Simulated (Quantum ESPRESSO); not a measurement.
# Infrared lines of ZrO₂

ZrO₂ (space group Fm3̄m, No. 225), a = 5.024 Å. The modes were computed with LDA in Quantum ESPRESSO, at the computed lattice constants. Each line is drawn with a width of 10 cm⁻¹, chosen for the plot; the lines are those of transverse modes, and the longitudinal ones of polar modes lie higher.

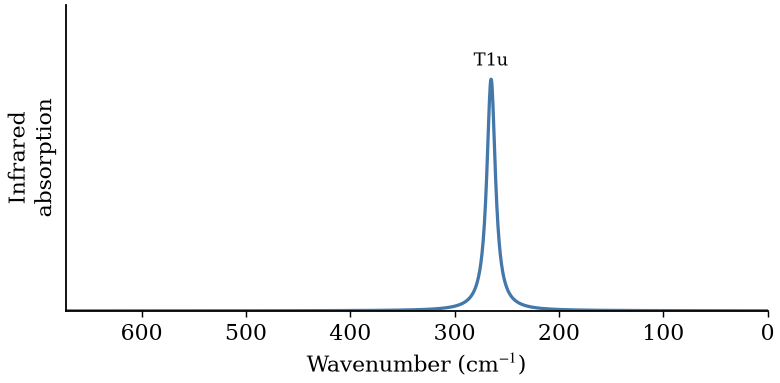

Of the 9 modes at the zone centre three are acoustic. The other 6 lie at two frequencies. Only the T1u mode at 265.0 cm⁻¹ shows in the infrared spectrum. Away from the zone centre this structure has imaginary frequencies with LDA, so it isn't stable at this level.

| frequency (cm⁻¹) | modes | symmetry | infrared (strongest = 100) |
| --- | --- | --- | --- |
| 265.0 | 3 | T1u | 100 |
| 582.8 | 3 | T2g | 0 |

Pure ZrO₂ takes this form only at high temperature.

Measured cost of this study's runs, whether or not they are used above (LDA, ZrO2, 3 atoms, k-mesh 8×8×8, cutoff 84 Ry), on shared hosts:

| program | run | q-mesh | hardware | wall time |
| --- | --- | --- | --- | --- |
| Quantum ESPRESSO's pw.x | SCF | – | 4 MPI ranks of AMD EPYC 9R45 (Zen 5) | 4.4 s |
| Quantum ESPRESSO's ph.x | phonons by linear response | 2×2×2 | 4 MPI ranks of AMD EPYC 9R45 (Zen 5) | 3.9 min |
| Quantum ESPRESSO's dynmat.x | zone-centre modes, IR and Raman | – | 1 thread of AMD EPYC 9R45 (Zen 5) | 0.61 s |

Each time is that of one step. Some steps read the files of earlier runs, which need not all be listed here.

[This study's Quantum ESPRESSO runs used version 7.5.]
